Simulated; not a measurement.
## From PBE to G0W0: BaZrO3 (Pm-3m)

Wanted: the gap of BaZrO3 (Pm-3m) with a many-body correction, and the time that it takes.

Method: PBE, then G0W0 on it, plane waves, PAW.

### 1. The structure

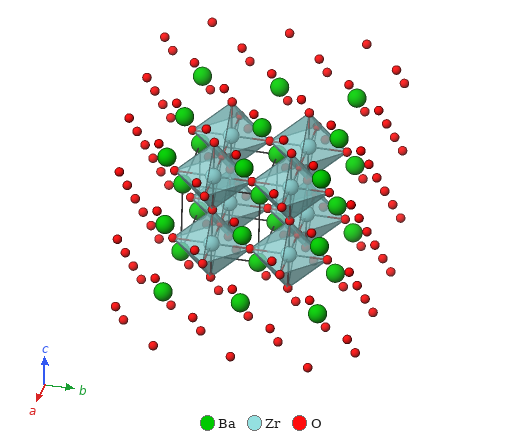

Start, viewed slightly off an axis; barium green, zirconium light teal, oxygen red. 2×2×2 cells are drawn. Some periodic images of atoms are drawn too.

Structure file:

```cif
data_structure
_symmetry_space_group_name_H-M 'P 1'
_symmetry_Int_Tables_number 1
_cell_length_a 4.1913
_cell_length_b 4.1913
_cell_length_c 4.1913
_cell_angle_alpha 90.000
_cell_angle_beta 90.000
_cell_angle_gamma 90.000
_cell_volume 73.63
loop_
_atom_site_label
_atom_site_type_symbol
_atom_site_fract_x
_atom_site_fract_y
_atom_site_fract_z
_atom_site_occupancy
Ba1 Ba 0.00000 0.00000 0.00000 1
Zr2 Zr 0.50000 0.50000 0.50000 1
O3 O 0.00000 0.50000 0.50000 1
O4 O 0.50000 0.00000 0.50000 1
O5 O 0.50000 0.50000 0.00000 1
```

The cell and positions come from the Crystallography Open Database and are kept as given unless a step says otherwise. Spin-orbit coupling is left out unless a step names it. The default PAW set here is soft_2. Its files were made with PBE.

### 2. Bands along the symmetry lines

Levels along a band path and on the mesh show where this functional puts the band edges.

This step: DFT, PBE, plane waves, PAW.

Contents of input.yaml:

```yaml
crystal:
  lattice:
    - [4.19134, 0.0, 0.0]
    - [0.0, 4.19134, 0.0]
    - [0.0, 0.0, 4.19134]
  atoms:
    - { symbol: Ba, position: [0.0, 0.0, 0.0] }
    - { symbol: Zr, position: [0.5, 0.5, 0.5] }
    - { symbol: O, position: [0.0, 0.5, 0.5] }
    - { symbol: O, position: [0.5, 0.0, 0.5] }
    - { symbol: O, position: [0.5, 0.5, 0.0] }
kpoints:
  mp_grid: { grid: [6, 6, 6] }
  band_path:
    path:
      - [[0.0, 0.0, 0.0], [0.0, 0.5, 0.0], [0.5, 0.5, 0.0], [0.0, 0.0, 0.0], [0.5, 0.5, 0.5], [0.0, 0.5, 0.0]]
      - [[0.5, 0.5, 0.5], [0.5, 0.5, 0.0]]
    npoints: 10
hamiltonian:
  xc: pbe
scf:
  occupations: { method: fermi_dirac, width: 0.02 }
  n_extra_bands: 5
output:
  eigenvalues: true
  forces: true
  stress: true
  write_density: true
  write_potential: true
  elf: true
  volumetric_format: npy
```

The run is started by

```bash
$ dft run input.yaml --threads 3 --pin off --max-ram 64512MiB --backend cuda --events-out ev --progress --plain --runs-dir out --devices 1 --max-vram 24GiB  # rebuilt from the run's record
```

Numbers of over 12 decimals in the logs are rounded to 6 here.

Log:

```text
scf.n_extra_bands = 5 over 20 filled bands (N_el = 40.0): the run solves 25 bands
GPUs: using 1 of 1 available (devices: 1).
Engine: dft, x86_64-unknown-linux-gnu
Pseudopotentials: kind: paw
Pseudopotential: Ba, paw, valence charge 10, recommended cutoff 420 eV (normal), Ba.paw
Pseudopotential: Zr, paw, valence charge 12, recommended cutoff 420 eV (normal), Zr.paw
Pseudopotential: O, paw, valence charge 6, recommended cutoff 420 eV (normal), O.paw
Functional definition: PBE
  parameter kappa = 0.804
  parameter beta = 0.066725
  exchange = pbe_x(kappa = kappa, mu = beta*pi^2/3)
  correlation = pbe_c(beta = beta)
device memory: the entry about to start is reckoned to put 1.0 GiB on a device that reports 51.5 GiB free (of which the cap on the GPU budget leaves the run 24.0 GiB)
GPU FFT provider: cuFFT
GPU libraries: cuBLAS 13.8.2, cuFFT 12.4.0, cuSOLVER 12.3.4
Crystal: 5 atoms, lattice volume = 73.631 Å³
Basis set: ecut = 420 eV, 1419 PW (Γ), exchange–correlation on 60×60×60 points (8 copies of the dense FFT grid, shifted against one another)
Bands: 25, of which v1, the nominal top of the filled ones, is band 20 counted from 1 (19 counted from 0)
Symmetry: 48 space group operations
Space group: Pm-3m (ITA 221), of the structure as read, at distance tolerance 4.2e-5 Å
k-points: 20 of 216
Non-local potential: Ba, projectors of the file, l = 0: 3, l = 1: 2, l = 2: 2, l = 3: 2
Non-local potential: Zr, projectors of the file, l = 0: 3, l = 1: 2, l = 2: 2, l = 3: 2
Non-local potential: O, projectors of the file, l = 0: 2, l = 1: 2, l = 2: 1
PAW form: soft (Blöchl's): semilocal exchange-correlation on the pseudo side does not see the compensation charge
PAW one-centre angular grid: Ba, 194 points (default); XC on 64 Gauss nodes
PAW one-centre angular grid: Zr, 590 points (default); XC on 64 Gauss nodes
PAW one-centre angular grid: O, 110 points (default); XC on 64 Gauss nodes
Initial density: superposition of atomic densities (neutral atoms: chi_scale 0, normalization atom), corrected by the library's trained network
Initial wavefunctions: pseudopotential atomic-orbital guess
GPU buffer pool allocated for 27000 grid points (all kernels)
GPU transforms: local potential and band sums: pruned to the plane-wave sphere, on 30×30×30
Functional: x = pbe(κ = 0.804, μ = 0.219515), c = pbe(β = 0.066725)
SCF iter   1: F=—  HF=-11844.670458 eV  |F-HF|=—  |Δ(HF+E_count)|=         —  Δρ=8.29e-4  dr2=2.16e-4  ethr=1.77e-3  ⟨swp⟩=8.1  Hψ=2762  notcnv=0
preconditioner: auto → Resta (q_TF=auto, 2.464 Å⁻¹)  ε∞=3.7  [insulator: Δε(μ)=3.227 eV  Ē_g=16.139 eV  σ=0.020 eV  W_gap=1.00  n_scr=18 (ndim 8)  ℏωp=26.7 eV  f_vac=0.000  D(μ)=0.00/eV (n_scr^D=0)  ε∞_Penn≈3.7]
SCF iter   2: F=—  HF=-11844.670646 eV  |F-HF|=—  |Δ(HF+E_count)|=   1.88e-4  Δρ=4.28e-4  dr2=5.68e-5  ethr=5.40e-7  ⟨swp⟩=2.9  Hψ=1146  notcnv=0  defer=11
SCF iter   3: F=—  HF=-11844.670705 eV  |F-HF|=—  |Δ(HF+E_count)|=   5.89e-5  Δρ=3.32e-4  dr2=6.47e-5  ethr=1.42e-7  ⟨swp⟩=2.0  Hψ=785  notcnv=0  defer=13
SCF iter   4: F=—  HF=-11844.670690 eV  |F-HF|=—  |Δ(HF+E_count)|=   1.43e-5  Δρ=6.46e-5  dr2=1.11e-6  ethr=1.42e-7  ⟨swp⟩=2.0  Hψ=752  notcnv=0  defer=13
SCF iter   5: F=—  HF=-11844.670693 eV  |F-HF|=—  |Δ(HF+E_count)|=   2.86e-6  Δρ=1.53e-5  dr2=1.71e-7  ethr=2.78e-9  ⟨swp⟩=2.1  Hψ=843  notcnv=0  defer=12
SCF iter   6: F=-11844.670693 eV  HF=-11844.670693 eV  |F-HF|=1.29e-8  |Δ(HF+E_count)|=   4.31e-9  Δρ=4.49e-6  dr2=1.71e-8  ethr=2.50e-10  ⟨swp⟩=12.3  Hψ=3865  notcnv=0
SCF 1 converged in 6 iterations: F = -11844.670693 eV  dr2 = 1.71e-8
  greatest PAW one-centre occupation: 0.995 electrons in one spin orbital (limit 2), on the Zr atom at site 1 (counted from 0), in its partial waves of l = 0
device memory: the entry about to start is reckoned to put 1.6 GiB on a device that reports 73.7 GiB free (of which the cap on the GPU budget leaves the run 24.0 GiB)
NSCF: frozen V_eff on 62 k-points, pencils in batches of 32, up to order 112
SCF converged after 6 iterations
Free energy (F): -11844.670693 eV
Harris-Foulkes:  -11844.670693 eV  (|F-HF|=1.29e-8)
Internal energy: -11844.670693 eV  (E = F + TS)
E sigma→0 (E₀):  -11844.670693 eV
Fermi energy:    11.459224 eV
--- Per-component energies (eV) ---
  E_band       = -90.945251
  E_kinetic    = 1034.034132
  E_local      = -1940.231053  (includes V_loc(G=0)·N_el)
  E_nonlocal   = 275.969233
  E_hartree    = 688.075098
  E_xc         = -556.324576
  E_vxc        = -615.812793  (∫ρ·V_xc dr)
  E_paw        = -8652.423901  (= ΣΔE_a)
  E_vpaw       = -221.058487  (= ΣTr[D̂ρ^β])
  E_aug_tail   = 0.007365  (compensation charges beyond the density's cutoff)
  E_ewald      = -2693.776990
  E_smearing   = -0.000000  (= −TS)
  E_closure    = -0.000000  (closes the sum)
  Σ components = -11844.670693   (vs F -11844.670693, Δ=0.00e0)
--- Forces (eV/Å), atoms counted from 1 ---
  atom   1  Ba    -0.00000000     0.00000000     0.00000000
  atom   2  Zr     0.00000000     0.00000000     0.00000000
  atom   3  O     -0.00000000     0.00000000     0.00000000
  atom   4  O      0.00000000     0.00000000     0.00000000
  atom   5  O     -0.00000000     0.00000000    -0.00000000
  max |Σ_I F_I| component: 1.11e-26 eV/Å
--- Stress (GPa, compression-positive) ---
        4.049005       0.000000       0.000000
        0.000000       4.049005       0.000000
        0.000000       0.000000       4.049005
  P = ⅓ Tr σ = 4.0490 GPa (40.490 kbar)
--- Band table (eV; the first three rows and the last of 20) ---
  k-point 0: bands = [... 16 lower, 8.8319, 9.6342, 9.6342, 9.6342, 13.0704, 13.0704, 13.0704, 14.5806, ... 1 higher]
  k-point 1: bands = [... 16 lower, 8.6510, 8.9891, 9.5481, 9.5481, 13.1518, 13.6670, 13.6670, 14.9943, ... 1 higher]
  k-point 2: bands = [... 16 lower, 8.3048, 8.3345, 9.4411, 9.4411, 13.3338, 14.8665, 14.8665, 15.8603, ... 1 higher]
  k-point 19: bands = [... 16 lower, 7.3381, 9.8301, 9.8301, 9.8301, 15.9005, 15.9005, 15.9005, 16.8293, ... 1 higher]
```

Wall time 6.6 s (1 × NVIDIA H100 80GB HBM3 (shared by 3 runs) with 3 threads of AMD EPYC 7R13 (Zen 3), shared host); peak memory 0.99 GiB.

In the SCF lines HF is the Harris–Foulkes energy and dr2 the Hartree energy of the density residual, in eV; the loop may stop once dr2 is under the threshold and the program's other checks hold. Hψ counts applications of the Hamiltonian.

Numbers from this step:

| Item | Value |
| --- | --- |
| pressure | 4.049 GPa |
| filled bands | 20 |
| gap | 3.240 eV |
| valence top at | R |
| conduction bottom at | Γ |
| least direct gap | 3.436 eV |

Over mesh and path the gap is 3.240 eV, from k = (0.500, 0.500, 0.500) to k = Γ. The least direct gap found is 3.436 eV, at k = Γ. The pressure in this cell is 4 GPa; the cell is kept.

Electronic bands along the path, in eV, zero at the top of the highest nominally filled band:

```csv
point,band 17,band 18,band 19,band 20,band 21,band 22,band 23,band 24
Γ,-1.00,-0.20,-0.20,-0.20,3.24,3.24,3.24,4.75
X,-1.72,-1.64,-0.43,-0.43,3.61,5.72,5.72,6.52
M,-0.90,-0.90,-0.77,-0.05,5.71,5.71,6.52,6.58
Γ,-1.00,-0.20,-0.20,-0.20,3.24,3.24,3.24,4.75
R,-2.49,0.00,0.00,0.00,6.07,6.07,6.07,7.00
X,-1.72,-1.64,-0.43,-0.43,3.61,5.72,5.72,6.52
jump to R,-2.49,0.00,0.00,0.00,6.07,6.07,6.07,7.00
M,-0.90,-0.90,-0.77,-0.05,5.71,5.71,6.52,6.58
```

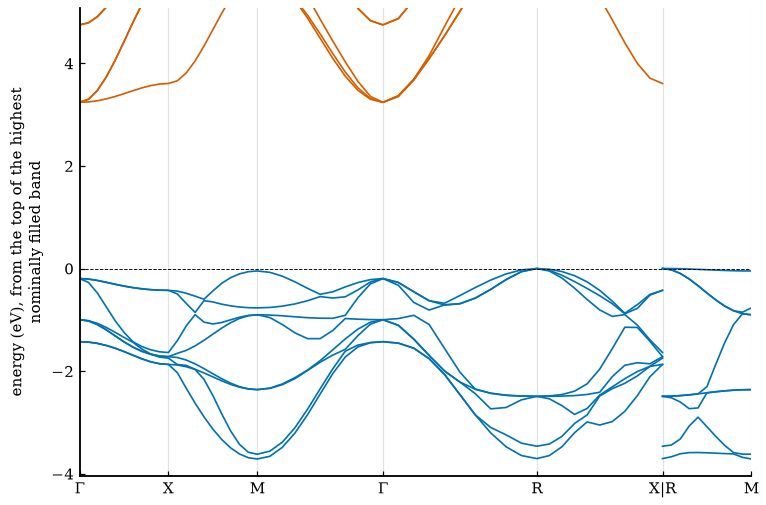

Electronic bands along the path; lines of filled and empty bands in two colours.

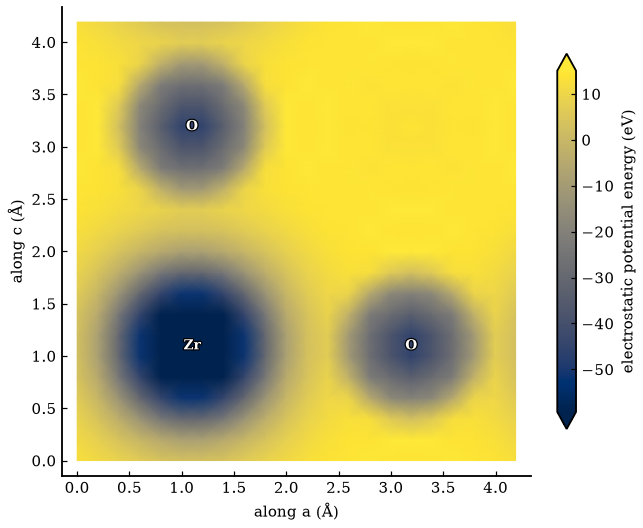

Electrostatic potential energy in the ac plane at fractional y = 0.500, with atoms of Zr and O within 0.2 Å of it. With pseudopotentials it is smooth inside the atoms' cores, unlike the true potential. The map starts off the cell's origin, so that atoms lie inside it.

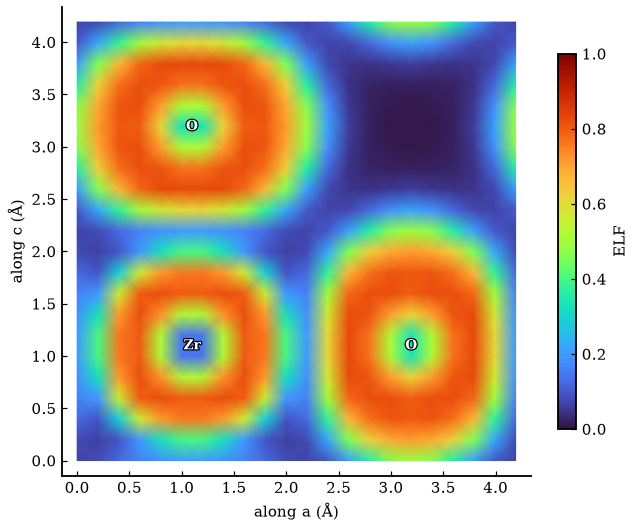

ELF in the ac plane at fractional y = 0.500, with atoms of Zr and O within 0.2 Å of it. It is the smooth field of the valence electrons, not physical close to the nuclei. The map starts off the cell's origin, so that atoms lie inside it.

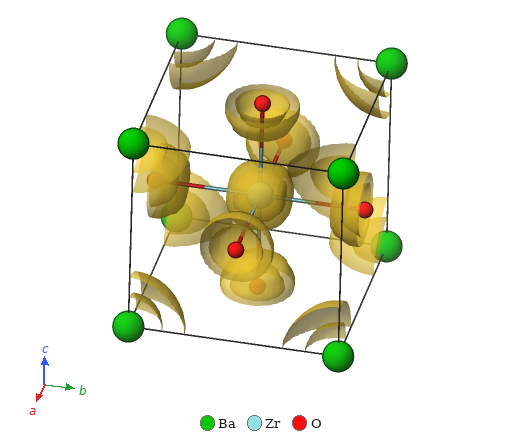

Surface of ELF = 0.8.

### 3. One-shot GW

G0W0 replaces the xc potential by a self-energy built once from the orbitals of the start. Levels are corrected in the window of bands that the input names, at points of the mesh.

This step: G0W0 on PBE, plane waves, PAW.

input.yaml, the sections that differ from step 2:

```yaml
kpoints:
  mp_grid: { grid: [4, 4, 4] }
scf:
  occupations: { method: fixed }
gw:
  n_empty_bands: 472
  ecut_chi: 200.0
  qp_bands: [v2, c2]
  qp_kpoints: band_edges
  screening: { model: contour_deformation }
# crystal, hamiltonian: as in step 2
# output: removed
```

Log:

```text
GPUs: using 1 of 1 available (devices: 1).
[...]
GPU FFT provider: cuFFT
GPU libraries: cuBLAS 13.8.2, cuFFT 12.4.0, cuSOLVER 12.3.4
Crystal: 5 atoms, lattice volume = 73.631 Å³
Basis set: ecut = 420 eV, 1419 PW (Γ)
Bands: 25, of which v1, the nominal top of the filled ones, is band 20 counted from 1 (19 counted from 0)
Symmetry: 48 space group operations
[...]
k-points: 10 of 64
[...]
GPU buffer pool allocated for 27000 grid points (all kernels)
[...]
SCF iter   1: F=—  HF=-11844.660327 eV  |F-HF|=—  |Δ(HF+E_count)|=         —  Δρ=6.78e-4  dr2=9.52e-5  ethr=1.77e-3  ⟨swp⟩=4.1  Hψ=1090  notcnv=0  defer=22
[...]
SCF iter   6: F=-11844.660692 eV  HF=-11844.660692 eV  |F-HF|=4.03e-9  |Δ(HF+E_count)|=   1.68e-8  Δρ=2.87e-6  dr2=6.47e-9  ethr=2.50e-10  ⟨swp⟩=9.0  Hψ=1066  notcnv=0
SCF 1 converged in 6 iterations: F = -11844.660692 eV  dr2 = 6.47e-9
[...]
NSCF: frozen V_eff on 10 k-points, pencils in batches of 32, up to order 100
the band table was solved once the SCF had ended and its energy, with any forces and stress, was formed, with the checks that follow a solve (1141 applications of the Hamiltonian). They found nothing against the state; the energy, forces and stress were not computed again (output.eigenvalues in the input reference)
[...]
NSCF: frozen V_eff on 10 k-points
G₀W₀ screening: q 1/10
[... further progress lines ...]
SCF converged after 6 iterations
Free energy (F): -11844.660692 eV
[...]
Internal energy: -11844.660692 eV  (E = F + TS)
E sigma→0 (E₀):  -11844.660692 eV
Fermi energy:    9.832809 eV
[...]
--- Band table (eV; the first three rows and the last of 10) ---
  k-point 0: bands = [... 16 lower, 8.8343, 9.6370, 9.6370, 9.6370, 13.0668, 13.0668, 13.0668, 14.5816, ... 1 higher]
  k-point 1: bands = [... 16 lower, 8.4886, 8.5865, 9.4899, 9.4899, 13.2353, 14.2512, 14.2512, 15.4179, ... 1 higher]
  k-point 2: bands = [... 16 lower, 8.1127, 8.1947, 9.4072, 9.4072, 13.4330, 15.5478, 15.5478, 16.3475, ... 1 higher]
  k-point 9: bands = [... 16 lower, 7.3392, 9.8328, 9.8328, 9.8328, 15.9012, 15.9012, 15.9012, 16.8255, ... 1 higher]
--- G₀W₀: contour deformation, 6 samples at zero and on the imaginary axis and 1 off it, 64 q-points, 472 empty bands' worth ---
  eigenvalues of the whole cell's RPA ε∞ on this k-mesh (on a slab, of 1 + 4πα/V) = 4.7339, 4.7339, 4.7339; static W/v taken at q = 0 is 0.211241
  bands read: the sum over 492 bands ends inside a degenerate multiplet in 3 slots, whose members it reads at an even weight; the widest, k=0: bands 492 to 494 (counted from 1) at 1/3 each
  gw.qp_kpoints: band_edges: 8 of 10 stored k-points solved, in 1 pass; an edge of the gap read off the rows below is read off those points alone
    valence top: of the k-points left out ik 3 came nearest to being solved in a further pass, in band 19 (counted from 1, as in the quasiparticle table): it holds the edge there only if its correction is more favourable than any solved in that band by at least 0.548 eV; those differ by 0.164 eV
    conduction bottom: of the k-points left out ik 3 came nearest to being solved in a further pass, in band 21 (counted from 1, as in the quasiparticle table): it holds the edge there only if its correction is more favourable than any solved in that band by at least 1.145 eV; those differ by 0.371 eV
    ik  band        ε_KS         Σx   Σc(E_QP)       V_xc       Z   E_QP_lin       E_QP  E_QP is
     0    19      9.6370   -26.4403     4.3608   -21.2626  0.7500     8.8109     8.8200  root
     0    20      9.6370   -26.4403     4.3608   -21.2626  0.7500     8.8109     8.8200  root
     0    21     13.0668    -9.5629    -4.8757   -15.1695  0.8120    13.8029    13.7977  root
     0    22     13.0668    -9.5629    -4.8757   -15.1695  0.8120    13.8029    13.7977  root
     1    19      9.4899   -26.4630     4.3835   -21.2396  0.7508     8.6404     8.6501  root
     1    20      9.4899   -26.4630     4.3835   -21.2396  0.7508     8.6404     8.6501  root
     1    21     13.2353    -9.7662    -4.9801   -15.5204  0.8095    14.0155    14.0094  root
     1    22     14.2512   -11.1355    -4.9431   -16.9231  0.7939    15.1039    15.0957  root
     2    19      9.4072   -26.6002     4.4371   -21.3041  0.7511     8.5380     8.5483  root
     2    20      9.4072   -26.6002     4.4371   -21.3041  0.7511     8.5380     8.5483  root
     2    21     13.4330   -10.0640    -5.1213   -16.0176  0.8058    14.2728    14.2654  root
     2    22     15.5478   -12.5469    -5.4757   -19.0368  0.7692    16.5786    16.5619  root
     4    19      9.1804   -26.6134     4.4270   -21.2895  0.7536     8.2724     8.2836  root
     4    20      9.3957   -24.8501     4.2966   -19.7310  0.7415     8.5628     8.5731  root
     4    21     14.4845   -11.5322    -5.1166   -17.5613  0.7886    15.4072    15.3969  root
     4    22     15.5327   -12.7079    -5.3515   -19.0613  0.7693    16.5503    16.5345  root
     5    19      9.0648   -26.8005     4.4991   -21.3746  0.7540     8.1259     8.1381  root
     5    20      9.7849   -25.3642     4.3098   -20.2764  0.7418     8.9982     9.0069  root
     5    21     15.5397   -12.8707    -5.2955   -19.1633  0.7684    16.5523    16.5367  root
     5    22     15.5397   -12.8707    -5.2955   -19.1633  0.7684    16.5523    16.5367  root
     7    19      9.3031   -24.6951     4.2959   -19.5622  0.7417     8.4552     8.4662  root
     7    20      9.4067   -24.7713     4.3026   -19.6553  0.7410     8.5833     8.5934  root
     7    21     15.1078   -11.6974    -5.1858   -17.8145  0.7827    16.0509    16.0390  root
     7    22     15.7646   -11.2933    -5.2630   -17.4687  0.7800    16.6891    16.6769  root
     8    19      9.3560   -24.7951     4.3043   -19.6652  0.7415     8.5199     8.5304  root
     8    20      9.8090   -25.4282     4.3100   -20.3473  0.7418     9.0296     9.0381  root
     8    21     15.8659   -11.9839    -5.2335   -18.1691  0.7742    16.8313    16.8176  root
     8    22     15.8659   -11.9839    -5.2335   -18.1691  0.7742    16.8313    16.8176  root
     9    19      9.8328   -25.4957     4.3108   -20.4220  0.7417     9.0616     9.0698  root
     9    20      9.8328   -25.4957     4.3108   -20.4220  0.7417     9.0616     9.0698  root
     9    21     15.9012    -7.5861    -4.4779   -12.6896  0.8267    16.5305    16.5269  root
     9    22     15.9012    -7.5861    -4.4779   -12.6896  0.8267    16.5305    16.5269  root
```

Run time: 14 s. Hardware: 1 × NVIDIA H100 80GB HBM3 (shared by 3 runs) with 3 threads; peak memory 1.6 GiB; 15 s of CPU time.

Numbers from this step:

```
bands summed                                    : 492
RPA ε∞ on this mesh (eigenvalues)               : 4.734, 4.734, 4.734
plane waves in the screening matrix             : 461
q-points in the mesh                            : 64
G0W0 gap over the corrected points              : 4.728 eV
k of the valence top                            : -0.5, -0.5, -0.5
k of the conduction bottom                      : 0, 0, 0
starting gap on the mesh                        : 3.234 eV
Z at the valence top                            : 0.7417
Z at the conduction bottom                      : 0.8120
least direct G0W0 gap over the corrected points : 4.978 eV
```

Over 8 of 10 irreducible mesh points the G0W0 gap is 4.728 eV, from k = (-0.500, -0.500, -0.500) to k = Γ. The PBE gap of this run on the mesh is 3.234 eV. The two states that bound the G0W0 gap lie that far apart at the start, so the correction of the gap is 4.728 − 3.234 = +1.494 eV. The start of this run differs from the step before in mesh (6×6×6 and 4×4×4).

Labels follow the order of the start: v1 is the top filled band, c1 the lowest empty one; levels that stay degenerate share a row, the window can cut a multiplet, doubted levels are not marked in this list, bands outside the window were not corrected, and the list may be a part of the corrected levels. Levels before and after the correction, in eV, zero at the valence-band top of each column:

```csv
,conduction bottom,valence top
Kohn-Sham,3.23,0.00
G0W0,4.73,0.00
```

```csv
,level,occupation,energy (eV)
Kohn-Sham,Γ v2-v1,2,-0.196
Kohn-Sham,Γ c1-c2,0,3.234
Kohn-Sham,(-0.5 -0.5 -0.5) v2-v1,2,0.000
Kohn-Sham,(-0.5 -0.5 -0.5) c1-c2,0,6.068
G0W0,Γ v2-v1,2,-0.250
G0W0,Γ c1-c2,0,4.728
G0W0,(-0.5 -0.5 -0.5) v2-v1,2,0.000
G0W0,(-0.5 -0.5 -0.5) c1-c2,0,7.457
```

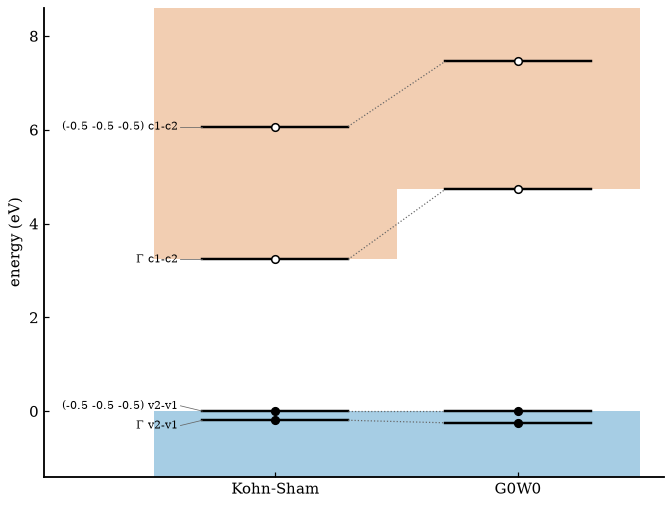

Levels before and after the correction. Shaded: valence and conduction bands. Filled marks are occupied levels, open marks empty ones.

The parts of the quasiparticle energy for the two states that bound the G0W0 gap, in eV on the run's own scale (QP = start + Σx + Σc − Vxc, with Σc at the quasiparticle energy):

```csv
edge,k,band,start,Σx,Σc,Vxc,Z,QP
valence top,"(-0.500, -0.500, -0.500)",19,9.833,−25.496,4.311,−20.422,0.742,9.070
conduction bottom,Γ,21,13.067,−9.563,−4.876,−15.169,0.812,13.798
```

(Continued in part 2 of 2.)

[Paths, hosts, dates, memory and timing lines, banners, echoed tables and standing remarks are left out of the program output.]

[Logs are printed without paths, hosts, clocks, repeated set-up lines and the standing remarks that a program may print on its own settings, such as how far it seeks lower states.]

[Runs of the session that timed out or met a known fault of the program may be left out.]

[Cells called generated may have been cut or substituted from an entry of the Crystallography Open Database or the Materials Project.]

[Hosts, paths, dates, database ids (printed as entryN), source tags and the programs' standing remarks are cut or masked in the printed files.]

[Where an RPA ε∞ is given, it is that of the G0W0 mesh and is not shown converged in it. Names of k-points follow the symmetry that the program found, which can be lower than the space group named. Band edges on a path are those of the sampled points; other points can move an edge, and change direct to indirect where valleys lie close.]

[Hybrid gaps are those of their k-mesh and are not shown converged in it.]
